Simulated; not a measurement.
# The band structure of MoTe₂, by element

Three layers of MoTe₂; a = 3.538 Å in the plane. An r²SCAN calculation with spin–orbit coupling by the program (a plane-wave cutoff of 500 eV and 12 × 12 × 1 k-points). The size of the dots shows how much of each state lies on each element, as shares of the weight projected on atoms.

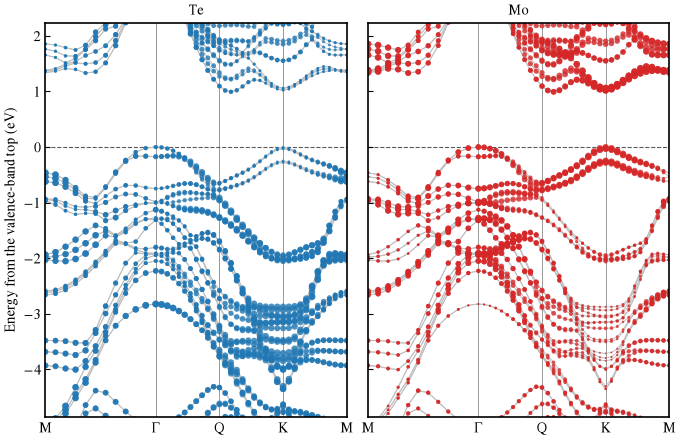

At the valence-band top, at Γ, 65 % of the weight lies on Mo and 35 % on Te. At the conduction-band bottom, between Q and K (about 18 % of the way from Q), 65 % of the weight lies on Mo and 35 % on Te. Along this path the valence-band top lies at Γ and the conduction-band bottom between Q and K (about 18 % of the way from Q). The gap between them is 0.99 eV and indirect; the smallest vertical gap is 1.02 eV, at K. Another maximum, at K, lies only 3 meV lower.

Run time: 18 min on 4 threads of Intel Xeon at 2.50GHz (Skylake/Cascade Lake), shared host (SCF and bands, r2SCAN+D3(BJ), spin-orbit, Te2Mo, 9 atoms, k-mesh 12×12×1, cutoff 500 eV).
